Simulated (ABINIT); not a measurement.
MgS: positron calculation (part 1 of 2)

MgS (Fm-3m, 2 atoms in the cell), computed with Kohn-Sham DFT of a periodic cell, PBE, JTH PAW PBE v2.0, no spin polarisation (ABINIT 10.8.3).

The structure derives from an entry of the Crystallography Open Database.

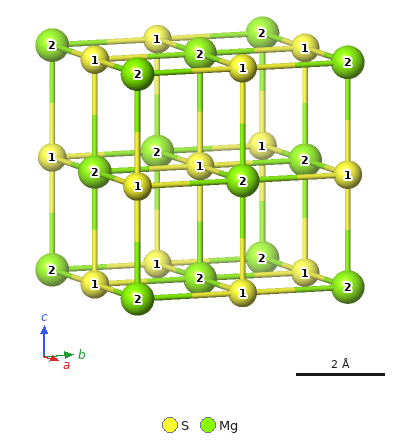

Fig. 1: The structure (ball-and-stick view of the cell 4 times as large as that of the calculation, set on its symmetry axes, seen slightly off an axis; atoms are numbered from 1 in the order of the input).

Input:
```
ndtset 2

pp_dirpath "./"
pseudos "S.GGA_PBE-JTH.xml, Mg.GGA_PBE-JTH.xml"

acell 6.9528480039 6.9528480039 6.9528480039
rprim
     0.0000000000     0.7071067812     0.7071067812
     0.7071067812     0.0000000000     0.7071067812
     0.7071067812     0.7071067812     0.0000000000
ntypat 2
znucl 16 12
natom 2
typat 1 2
xred
            1/2            1/2            1/2
            0.0            0.0            0.0

ecut 15.0
pawecutdg 30.0

ixc 11

nstep 80

iomode 3
prteig 0
prtebands 0
prtwf 0

kptopt1 1
ngkpt1 6 6 6
nshiftk1 1
shiftk1 0.0 0.0 0.0
nband1 12
occopt1 3
tsmear1 0.05 eV
tolvrs1 1.0e-10
prtden1 1

positron2 1
ixcpositron2 3
getden2 1
kptopt2 0
nkpt2 1
kpt2 0.0 0.0 0.0
nband2 1
occopt2 2
occ2 1.0
posocc2 1.0
toldfe2 1.0e-9
optforces2 0
optstress2 0
prtden2 0
```

Hardware: 1 thread of Arm Neoverse V2, 24 GiB of memory available, shared host.

Run as:
```bash
abinit run.abi > log 2>&1
```

What the program printed:
```
.Version 10.8.3 of ABINIT
 DATASET    1 : space group Fm -3 m (#225); Bravais cF (face-center cubic)
================================================================================
 Values of the parameters that define the memory need for DATASET  1.
     intxc =       0    ionmov =       0      iscf =      17    lmnmax =       8
     lnmax =       4     mgfft =      27  mpssoang =       2    mqgrid =    3001
     natom =       2  nloc_mem =       2    nspden =       1   nspinor =       1
    nsppol =       1      nsym =      48    n1xccc =       1    ntypat =       2
    occopt =       3   xclevel =       2
       mpw =         680          nfft =       19683          nkpt =          16
 PAW method is used; the additional fine FFT grid is defined by:
   mgfftf=        36    nfftf =     46656
================================================================================
================================================================================

 DATASET    2 : space group Fm -3 m (#225); Bravais cF (face-center cubic)
================================================================================
 Values of the parameters that define the memory need for DATASET  2.
     intxc =       0    ionmov =       0      iscf =      17    lmnmax =       8
     lnmax =       4     mgfft =      27  mpssoang =       2    mqgrid =    3001
     natom =       2  nloc_mem =       2    nspden =       1   nspinor =       1
    nsppol =       1      nsym =      48    n1xccc =       1    ntypat =       2
    occopt =       2   xclevel =       2
       mpw =         323          nfft =       19683          nkpt =           1
 PAW method is used; the additional fine FFT grid is defined by:
   mgfftf=        36    nfftf =     46656
================================================================================
================================================================================

--------------------------------------------------------------------------------
------------- Echo of variables that govern the present computation ------------
--------------------------------------------------------------------------------
 -outvars: echo values of preprocessed input variables --------
            acell      6.9528480039E+00  6.9528480039E+00  6.9528480039E+00 Bohr
              amu      3.20660000E+01  2.43050000E+01
             ecut      1.50000000E+01 Hartree
           getden1          0
           getden2          1
              ixc          11
      ixcpositron1          1
      ixcpositron2          3
           jdtset        1    2
           kptopt1          1
           kptopt2          0
         kptrlatt        6    0    0      0    6    0      0    0    6
          kptrlen1     4.17170880E+01
          kptrlen2     3.00000000E+01
            natom           2
            nband1         12
            nband2          1
           ndtset           2
            ngfft          27      27      27
          ngfftdg          36      36      36
             nkpt1         16
             nkpt2          1
            nstep          80
             nsym          48
           ntypat           2
           occopt1          3
           occopt2          2
        optforces1          2
        optforces2          0
        optstress1          1
        optstress2          0
        pawecutdg      3.00000000E+01 Hartree
         positron1          0
         positron2          1
           prtden1          1
           prtden2          0
        prtebands           0
           prteig           0
            prtwf           0
            rprim      0.0000000000E+00  7.0710678120E-01  7.0710678120E-01
                       7.0710678120E-01  0.0000000000E+00  7.0710678120E-01
                       7.0710678120E-01  7.0710678120E-01  0.0000000000E+00
           shiftk1     0.00000000E+00  0.00000000E+00  0.00000000E+00
           shiftk2     5.00000000E-01  5.00000000E-01  5.00000000E-01
          spgroup         225
           toldfe1     0.00000000E+00 Hartree
           toldfe2     1.00000000E-09 Hartree
           tolvrs1     1.00000000E-10
           tolvrs2     0.00000000E+00
           tsmear1     1.83746611E-03 Hartree
           tsmear2     1.00000000E-02 Hartree
            typat      1  2
           useylm           1
           xangst      2.6016499983E+00  2.6016499983E+00  2.6016499983E+00
                       0.0000000000E+00  0.0000000000E+00  0.0000000000E+00
            xcart      4.9164059722E+00  4.9164059722E+00  4.9164059722E+00
                       0.0000000000E+00  0.0000000000E+00  0.0000000000E+00
             xred      5.0000000000E-01  5.0000000000E-01  5.0000000000E-01
                       0.0000000000E+00  0.0000000000E+00  0.0000000000E+00
            znucl       16.00000   12.00000

================================================================================

 chkinp: Checking input parameters for consistency, jdtset=   1.

 chkinp: Checking input parameters for consistency, jdtset=   2.

================================================================================
== DATASET  1 ==================================================================

--- !DatasetInfo
iteration_state: {dtset: 1, }
dimensions: {natom: 2, nkpt: 16, mband: 12, nsppol: 1, nspinor: 1, nspden: 1, mpw: 680, }
cutoff_energies: {ecut:  15.0, pawecutdg:  30.0, }
electrons: {nelect:   1.60000000E+01, charge:   0.00000000E+00, occopt:   3.00000000E+00, tsmear:   1.83746611E-03, }
meta: {optdriver: 0, ionmov: 0, optcell: 0, iscf: 17, paral_kgb: 0, }
...

 Exchange-correlation functional for the present dataset will be:
  GGA: Perdew-Burke-Ernzerhof functional - ixc=11
  J.P.Perdew, K.Burke, M.Ernzerhof, PRL 77, 3865 (1996)

 Real(R)+Recip(G) space primitive vectors, cartesian coordinates (Bohr,Bohr^-1):
 R(1)=  0.0000000  4.9164060  4.9164060  G(1)= -0.1017003  0.1017003  0.1017003
 R(2)=  4.9164060  0.0000000  4.9164060  G(2)=  0.1017003 -0.1017003  0.1017003
 R(3)=  4.9164060  4.9164060  0.0000000  G(3)=  0.1017003  0.1017003 -0.1017003
 Unit cell volume ucvol=  2.3766937E+02 bohr^3
 Angles (23,13,12)=  6.00000000E+01  6.00000000E+01  6.00000000E+01 degrees

 Coarse grid specifications (used for wave-functions):

 getcut: wavevector=  0.0000  0.0000  0.0000  ngfft=  27  27  27
         ecut(hartree)=     15.000   => boxcut(ratio)=   2.14804

 Fine grid specifications (used for densities):

 getcut: wavevector=  0.0000  0.0000  0.0000  ngfft=  36  36  36
         ecut(hartree)=     30.000   => boxcut(ratio)=   2.09997

--- Pseudopotential description ------------------------------------------------
- pspini: atom type   1  psp file is ./S.GGA_PBE-JTH.xml
 Pseudopotential format is: paw10
 basis_size (lnmax)=  4 (lmn_size=  8), orbitals=   0   0   1   1
 Spheres core radius: rc_sph= 1.90380259
 Shapefunction is SIN type: shapef(r)=[sin(pi*r/rshp)/(pi*r/rshp)]**2
 Radius for shape functions =  1.40128485
 Compensation charge density is not taken into account in XC energy/potential

- pspini: atom type   2  psp file is ./Mg.GGA_PBE-JTH.xml
 Pseudopotential format is: paw10
 basis_size (lnmax)=  4 (lmn_size=  8), orbitals=   0   0   1   1
 Spheres core radius: rc_sph= 1.90157919
 Shapefunction is SIN type: shapef(r)=[sin(pi*r/rshp)/(pi*r/rshp)]**2
 Radius for shape functions =  1.70710089
 Compensation charge density is not taken into account in XC energy/potential

   2.37356141E+02                                ecore*ucvol(ha*bohr**3)
--------------------------------------------------------------------------------

================================================================================

--- !BeginCycle
iteration_state: {dtset: 1, }
solver: {iscf: 17, nstep: 80, nline: 4, wfoptalg: 10, }
tolerances: {tolvrs: 1.00E-10, }
...

     iter   Etot(hartree)      deltaE(h)  residm     nres2
 ETOT  1  -72.653066952733    -7.265E+01 7.050E+00 1.376E+00
 ETOT  2  -74.020871284623    -1.368E+00 2.082E-02 1.644E+00
 ETOT  3  -74.005958577604     1.491E-02 4.521E-03 4.200E-01
 ETOT  4  -74.002192302325     3.766E-03 1.216E-03 2.457E-02
 ETOT  5  -74.002354207372    -1.619E-04 8.752E-05 5.400E-04
 ETOT  6  -74.002361914293    -7.707E-06 4.029E-05 5.178E-04
 ETOT  7  -74.002357039948     4.874E-06 2.786E-06 7.653E-06
 ETOT  8  -74.002357194222    -1.543E-07 3.485E-06 1.348E-06
 ETOT  9  -74.002357194034     1.884E-10 4.289E-07 7.860E-08
 ETOT 10  -74.002357193583     4.504E-10 4.704E-07 6.687E-09
 ETOT 11  -74.002357193589    -5.386E-12 5.294E-08 2.849E-10
 ETOT 12  -74.002357193577     1.198E-11 5.721E-08 1.401E-11

 At SCF step   12       nres2   =  1.40E-11 < tolvrs=  1.00E-10 =>converged.

 Cartesian components of stress tensor (hartree/bohr^3)
  sigma(1 1)= -2.14153131E-05  sigma(3 2)=  0.00000000E+00
  sigma(2 2)= -2.14153131E-05  sigma(3 1)=  0.00000000E+00
  sigma(3 3)= -2.14153131E-05  sigma(2 1)=  0.00000000E+00

--- !ResultsGS
iteration_state: {dtset: 1, }
comment   : Summary of ground state results
lattice_vectors:
- [  0.0000000,   4.9164060,   4.9164060, ]
- [  4.9164060,   0.0000000,   4.9164060, ]
- [  4.9164060,   4.9164060,   0.0000000, ]
lattice_lengths: [   6.95285,    6.95285,    6.95285, ]
lattice_angles: [ 60.000,  60.000,  60.000, ] # degrees, (23, 13, 12)
lattice_volume:   2.3766937E+02
convergence: {deltae:  1.198E-11, res2:  1.401E-11, residm:  5.721E-08, diffor: null, }
etotal    :  -7.40023572E+01
entropy   :   0.00000000E+00
fermie    :   2.41490974E-01
cartesian_stress_tensor: # hartree/bohr^3
- [ -2.14153131E-05,   0.00000000E+00,   0.00000000E+00, ]
- [  0.00000000E+00,  -2.14153131E-05,   0.00000000E+00, ]
- [  0.00000000E+00,   0.00000000E+00,  -2.14153131E-05, ]
pressure_GPa:   6.3006E-01
xred      :
- [  5.0000E-01,   5.0000E-01,   5.0000E-01,  S]
- [  0.0000E+00,   0.0000E+00,   0.0000E+00, Mg]
cartesian_forces: # hartree/bohr
- [ -0.00000000E+00,  -0.00000000E+00,  -0.00000000E+00, ]
- [ -0.00000000E+00,  -0.00000000E+00,  -0.00000000E+00, ]
force_length_stats: {min:   0.00000000E+00, max:   0.00000000E+00, mean:   0.00000000E+00, }
...

 Integrated electronic density in atomic spheres:
 ------------------------------------------------
 Atom  Sphere_radius  Integrated_density
    1        1.90380          3.65968772
    2        1.90158          8.17490464

================================================================================

 ----iterations are completed or convergence reached----

 Mean square residual over all n,k,spin=   29.864E-11; max=  57.207E-09
 reduced coordinates (array xred) for    2 atoms
       0.500000000000      0.500000000000      0.500000000000
       0.000000000000      0.000000000000      0.000000000000
 rms dE/dt=  0.0000E+00; max dE/dt=  0.0000E+00; dE/dt below (all hartree)
    1       0.000000000000      0.000000000000      0.000000000000
    2       0.000000000000      0.000000000000      0.000000000000

 cartesian coordinates (angstrom) at end:
    1      2.60164999827625     2.60164999827625     2.60164999827625
    2      0.00000000000000     0.00000000000000     0.00000000000000

 cartesian forces (hartree/bohr) at end:
    1     -0.00000000000000    -0.00000000000000    -0.00000000000000
    2     -0.00000000000000    -0.00000000000000    -0.00000000000000
 frms,max,avg= 0.0000000E+00 0.0000000E+00   0.000E+00  0.000E+00  0.000E+00 h/b
```

Cost: the ABINIT run behind this (2 atoms in its input) took 5.1 s of wall time on one thread of Arm Neoverse V2. The machine was shared with other jobs, which can slow a run.
